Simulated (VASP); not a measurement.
# Dynamics of MoS2 at finite temperature, part 2 of 4

Aim: follow MoS2 in time and read averages from the run. The start is a cell from a database of measured crystal structures.

VASP 6.6.1; PBE, no spin polarisation; plane waves and PAW (Mo, S).

So far. Step 2 (Relax the host): The run ended after 18 ionic steps, 0.050 eV below its first step, once forces and stress met EDIFFG = -0.02. Step 2 (Relax the host): An edge changed by 8 % against the database cell. Without a dispersion term, weakly bound directions of a crystal swell by this much or more. The relaxed cell has a = 3.183, c = 19.995 Å (conventional setting).

**3. Relax the host again, on a new basis**

The volume changed by more than 5 %, so the plane waves of the start no longer fit; a second relaxation removes that error.

INCAR reads:

```
SYSTEM = MoS2
PREC = Accurate
ENCUT = 350
EDIFF = 1E-06
NELM = 120
ISMEAR = 0
SIGMA = 0.1
LREAL = .FALSE.
ALGO = Normal
GGA = PE
NBANDS = 15
LASPH = .TRUE.
LORBIT = 11
LWAVE = .FALSE.
LCHARG = .FALSE.
KPAR = 4
IBRION = 2
NSW = 30
ISIF = 3
EDIFFG = -0.02
POTIM = 0.4
```

POSCAR reads:

```
MoS2
1.0
    1.5916317588      0.9189290244      6.6649534898
   -1.5916317588      0.9189290244      6.6649534898
    0.0000000000     -1.8378580488      6.6649534898
Mo S
1 2
Direct
    0.0000981837      0.0000981837      0.0000981837
    0.4116114389      0.4116114389      0.4116114389
    0.2552903774      0.2552903774      0.2552903774
```

KPOINTS reads:

```
Automatic mesh
0
Gamma
7 7 7
0 0 0
```

The projector-augmented-wave data sets are Mo and S (PBE family, release 64).

Launch:

```sh
mpirun -np 4 vasp_std
```

The log of the run:

```text
[... set-up lines as in an earlier step ...]
 entering main loop
       N       E                     dE             d eps       ncg     rms          rms(c)
DAV:   1     0.587817919368E+02    0.58782E+02   -0.63583E+03  1376   0.745E+02
DAV:   2    -0.196196210377E+02   -0.78401E+02   -0.73683E+02  1765   0.181E+02
DAV:   3    -0.233273642351E+02   -0.37077E+01   -0.36874E+01  1663   0.412E+01
DAV:   4    -0.233738662899E+02   -0.46502E-01   -0.46484E-01  1803   0.507E+00
DAV:   5    -0.233749539368E+02   -0.10876E-02   -0.10876E-02  1726   0.750E-01    0.249E+01
DAV:   6    -0.222071659375E+02    0.11678E+01   -0.47750E+00  1586   0.168E+01    0.867E+00
DAV:   7    -0.219325494195E+02    0.27462E+00   -0.19674E+00  1625   0.128E+01    0.707E+00
DAV:   8    -0.217950150476E+02    0.13753E+00   -0.24454E-01  1684   0.427E+00    0.131E+00
DAV:   9    -0.217959224161E+02   -0.90737E-03   -0.31350E-02  1705   0.127E+00    0.486E-01
DAV:  10    -0.217950629702E+02    0.85945E-03   -0.47632E-03  1582   0.525E-01    0.102E-01
DAV:  11    -0.217950376977E+02    0.25273E-04   -0.49273E-04  1810   0.202E-01    0.267E-02
DAV:  12    -0.217950626449E+02   -0.24947E-04   -0.40857E-05  1684   0.459E-02    0.181E-02
DAV:  13    -0.217950869609E+02   -0.24316E-04   -0.44087E-05  1572   0.431E-02    0.157E-02
DAV:  14    -0.217950860332E+02    0.92773E-06   -0.30556E-06  1887   0.139E-02
   1 F= -.21795086E+02 E0= -.21795086E+02  d E =-.217951E+02
 curvature:   0.00 expect dE= 0.000E+00 dE for cont linesearch  0.000E+00
 trial: gam= 0.00000 g(F)=  0.110E-04 g(S)=  0.167E-03 ort = 0.000E+00 (trialstep = 0.100E+01)
 search vector abs. value=  0.178E-03
 bond charge predicted
       N       E                     dE             d eps       ncg     rms          rms(c)
DAV:   1    -0.217954168500E+02   -0.32989E-03   -0.88248E-03  1327   0.590E-01    0.128E-01
DAV:   2    -0.217952529261E+02    0.16392E-03   -0.46330E-04  1558   0.187E-01    0.660E-02
DAV:   3    -0.217952047335E+02    0.48193E-04   -0.94061E-05  1782   0.814E-02    0.436E-02
DAV:   4    -0.217951820608E+02    0.22673E-04   -0.84866E-05  1572   0.597E-02    0.131E-02
DAV:   5    -0.217951816555E+02    0.40538E-06   -0.46600E-06  1642   0.175E-02
   2 F= -.21795182E+02 E0= -.21795182E+02  d E =-.956222E-04
[... from here on, the cycles between the ionic steps are left out ...]
   3 F= -.21795179E+02 E0= -.21795179E+02  d E =-.929368E-04
   4 F= -.21795233E+02 E0= -.21795233E+02  d E =-.538592E-04
   5 F= -.21795374E+02 E0= -.21795374E+02  d E =-.194585E-03
   6 F= -.21795558E+02 E0= -.21795558E+02  d E =-.379022E-03
   7 F= -.21795769E+02 E0= -.21795769E+02  d E =-.210856E-03
   8 F= -.21795888E+02 E0= -.21795888E+02  d E =-.330155E-03
   9 F= -.21796040E+02 E0= -.21796040E+02  d E =-.151851E-03
  10 F= -.21796239E+02 E0= -.21796239E+02  d E =-.350890E-03
  11 F= -.21796403E+02 E0= -.21796403E+02  d E =-.164388E-03
  12 F= -.21796461E+02 E0= -.21796461E+02  d E =-.221575E-03
  13 F= -.21796606E+02 E0= -.21796606E+02  d E =-.145433E-03
  14 F= -.21796776E+02 E0= -.21796776E+02  d E =-.315343E-03
  15 F= -.21796943E+02 E0= -.21796943E+02  d E =-.166607E-03
  16 F= -.21797024E+02 E0= -.21797024E+02  d E =-.248409E-03
  17 F= -.21797142E+02 E0= -.21797142E+02  d E =-.117889E-03
  18 F= -.21797177E+02 E0= -.21797177E+02  d E =-.152885E-03
  19 F= -.21797286E+02 E0= -.21797286E+02  d E =-.108466E-03
 trial-energy change:   -0.000108  1 .order   -0.000108   -0.000151   -0.000065
 step:   0.8920(harm=  0.8920)  dis= 0.00354  next Energy=   -21.797309 (dE=-0.132E-03)
 bond charge predicted
       N       E                     dE             d eps       ncg     rms          rms(c)
DAV:   1    -0.217973286787E+02   -0.42365E-04   -0.79932E-03  1320   0.501E-01    0.631E-02
DAV:   2    -0.217973236057E+02    0.50730E-05   -0.39207E-04  1649   0.141E-01    0.455E-02
DAV:   3    -0.217973158507E+02    0.77550E-05   -0.11634E-05  1775   0.281E-02    0.220E-02
DAV:   4    -0.217973114713E+02    0.43795E-05   -0.14123E-05  1516   0.246E-02    0.146E-02
DAV:   5    -0.217973108085E+02    0.66271E-06   -0.21405E-06  1510   0.106E-02
  20 F= -.21797311E+02 E0= -.21797311E+02  d E =-.133560E-03
 curvature:  -1.92 expect dE=-0.105E-03 dE for cont linesearch -0.181E-07
 trial: gam= 0.20034 g(F)=  0.356E-05 g(S)=  0.510E-04 ort = 0.347E-05 (trialstep = 0.587E+00)
 search vector abs. value=  0.107E-03
 reached required accuracy - stopping structural energy minimisation
```

Run time: 8.5 min. Hardware: 4 MPI ranks of AMD EPYC 7R43, shared host; peak memory 0.98 GiB.

Parts of OUTCAR (step 3):

```text
  LATTYP: Found a trigonal (rhomboedric) cell.
 ALAT       =     6.9137057523
 COS(alpha) =     0.8940030414

The static configuration has the point symmetry C_3v.

 Found     44 irreducible k-points:

   dimension x,y,z NGX =    42 NGY =   42 NGZ =   42
   dimension x,y,z NGXF=    84 NGYF=   84 NGZF=   84

   ENCUT  =  350.0 eV  25.72 Ry    5.07 a.u.  10.55 10.55 10.55*2*pi/ulx,y,z

   NELECT =      18.0000    total number of electrons

 E-fermi :   4.7057

 k-point     1 :       0.0000    0.0000    0.0000
  band No.  band energies     occupation
    ...
      5       1.3508      2.00000
      6       2.4619      2.00000
      7       2.4619      2.00000
      8       2.8056      2.00000
      9       3.6355      2.00000
     10       6.7218      0.00000
     11       6.7218      0.00000
     12       6.9765      0.00000
     13       6.9765      0.00000
     14      10.1227      0.00000
    ...

 k-point     2 :       0.1429   -0.0000    0.0000
  band No.  band energies     occupation
    ...
      5       1.4344      2.00000
      6       1.6575      2.00000
      7       2.0352      2.00000
      8       3.1924      2.00000
      9       3.5792      2.00000
     10       6.2388      0.00000
     11       6.5988      0.00000
     12       6.6812      0.00000
     13       7.1637      0.00000
     14      11.1337      0.00000
    ...

  Total       -0.0398167     -0.0398167      0.0281922      0.0000000      0.0000000      0.0000000
  in kB       -1.0631495     -1.0631495      0.7527611      0.0000000      0.0000000      0.0000000
  external PRESSURE =      -0.4578460 kB  Pullay stress =       0.0000000 kB

  energy-cutoff  :      350.00
  volume of cell :       60.00
      direct lattice vectors                 reciprocal lattice vectors
     1.591922538  0.919096906  6.835138047     0.314085634  0.181337425  0.048767608
    -1.591922538  0.919096906  6.835138047    -0.314085634  0.181337425  0.048767608
    -0.000000000 -1.838193812  6.835138047     0.000000000 -0.362674851  0.048767608

 POSITION                                       TOTAL-FORCE (eV/Angst)
 -----------------------------------------------------------------------------------
     -0.00000     -0.00000      0.00239         0.000000      0.000000     -0.006630
     -0.00000      0.00000      8.40023         0.000000     -0.000000     -0.000319
     -0.00000      0.00000      5.27450        -0.000000     -0.000000      0.006949
 -----------------------------------------------------------------------------------
    total drift:                               -0.000000      0.000000      0.000143

  FREE ENERGIE OF THE ION-ELECTRON SYSTEM (eV)
  ---------------------------------------------------
  free  energy   TOTEN  =       -21.7973108085 eV

  energy  without entropy=      -21.7973108085  energy(sigma->0) =      -21.79731081

 total charge
# of ion       s       p       d       tot
------------------------------------------
    1        0.416   0.598   4.403   5.417
    2        1.364   2.330   0.000   3.694
    3        1.364   2.330   0.000   3.694
--------------------------------------------------
tot          3.145   5.258   4.403  12.806

[... 3 parts as in an earlier step ...]

[... 7 further parts left out ...]
```

CONTCAR:

```
MoS2
   1.00000000000000
     1.5919225380190882    0.9190969058604181    6.8351380472370851
    -1.5919225380190882    0.9190969058604181    6.8351380472370851
    -0.0000000000000000   -1.8381938117208363    6.8351380472370851
  Mo              S
     1     2
Direct
     0.0001165356399326    0.0001165356399326    0.0001165356399326
     0.4096589212921643    0.4096589212921643    0.4096589212921643
     0.2572245430679046    0.2572245430679046    0.2572245430679046
```

Relaxation path:

| step | energy less that of the first step (eV) | largest force (eV/Å) | pressure (GPa) | volume (Å³) |
| --- | --- | --- | --- | --- |
| 1 | 0.0000 | 0.0136 | 0.11 | 58.49 |
| 2 | -0.0001 | 0.0499 | -0.08 | 58.58 |
| 3 | -0.0001 | 0.0607 | -0.13 | 58.60 |
| 4 | -0.0001 | 0.0636 | -0.12 | 58.62 |
| 5 | -0.0003 | 0.0711 | -0.08 | 58.66 |
| 6 | -0.0005 | 0.0870 | -0.04 | 58.75 |
| 7 | -0.0007 | 0.0473 | 0.11 | 58.76 |
| 8 | -0.0008 | 0.0143 | 0.31 | 58.78 |
| 9 | -0.0010 | 0.0245 | 0.25 | 58.87 |
| 10 | -0.0012 | 0.0552 | 0.03 | 59.16 |
| 11 | -0.0013 | 0.0192 | -0.09 | 59.26 |
| 12 | -0.0014 | 0.0474 | -0.23 | 59.38 |
| 13 | -0.0015 | 0.0494 | -0.14 | 59.40 |
| 14 | -0.0017 | 0.0871 | 0.12 | 59.45 |
| 15 | -0.0019 | 0.0417 | 0.15 | 59.52 |
| 16 | -0.0019 | 0.0230 | 0.20 | 59.61 |
| 17 | -0.0021 | 0.0409 | 0.04 | 59.75 |
| 18 | -0.0021 | 0.0579 | -0.12 | 59.88 |
| 19 | -0.0022 | 0.0243 | -0.07 | 59.95 |
| 20 | -0.0022 | 0.0069 | -0.05 | 60.00 |

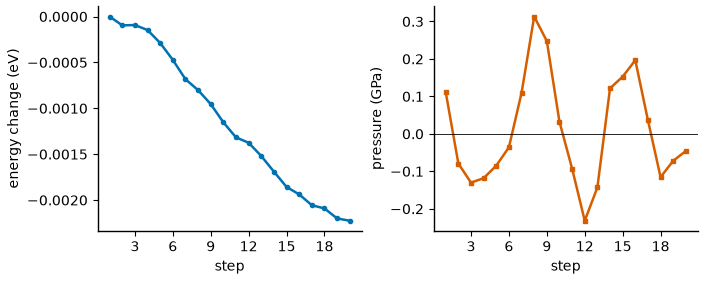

Energy and pressure along the relaxation.

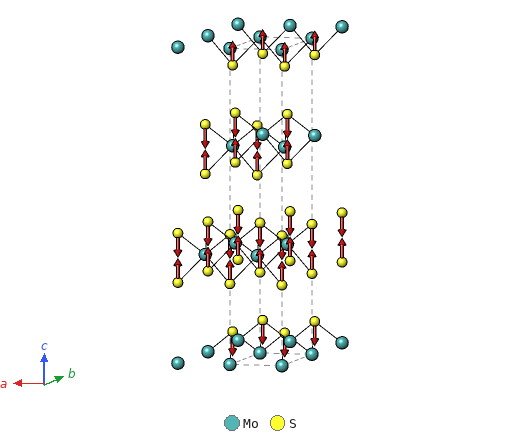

Displacements in the relaxation, exaggerated, measured against the changing cell; the longest in the cell stands for 0.04 Å. Bonds to atoms that aren't drawn are left out. 2×2×1 conventional cells are drawn. Some periodic images of atoms are drawn too.

| conventional cell, symmetrised | before | after | change |
| --- | --- | --- | --- |
| a (Å) | 3.183 | 3.184 | +0.0 % |
| b (Å) | 3.183 | 3.184 | +0.0 % |
| c (Å) | 19.995 | 20.505 | +2.6 % |
| volume (Å³/atom) | 19.50 | 20.00 | +2.6 % |

The atoms that moved most (Å, as changes of fractional coordinates times the final cell):

| atom | dx | dy | dz | length |
| --- | --- | --- | --- | --- |
| S2 | 0.000 | 0.000 | -0.040 | 0.040 |
| S3 | 0.000 | 0.000 | 0.040 | 0.040 |

The relaxed structure:

```xyz
3
Lattice="1.5919 0.9191 6.8351 -1.5919 0.9191 6.8351 0.0000 -1.8382 6.8351" Properties=species:S:1:pos:R:3 pbc="T T T"
Mo    0.0000    0.0000    0.0024
S     0.0000    0.0000    8.4002
S     0.0000    0.0000    5.2745
```

This step gave:

```yaml
electronic_cycles: 123
free_energy_toten: -21.80 eV
fermi_energy: 4.706 eV
gap_on_the_k_mesh: 1.476 eV
least_direct_gap_on_the_k_mesh: 2.104 eV
```

The run ended after 20 ionic steps, 0.002 eV below its first step, once forces and stress met EDIFFG = -0.02.

[end of part 2 of 4]

[Lines on the potential files, build, host, timing and source positions are cut from VASP's logs without a mark.]

[Logs are printed without paths, hosts, clocks, repeated set-up lines and the standing remarks that a program may print on its own settings, such as how far it seeks lower states.]

[Hosts, paths, dates, database ids (printed as entryN), source tags and the programs' standing remarks are cut or masked in the printed files.]

[Runs that stopped without an error message from VASP are left out.]
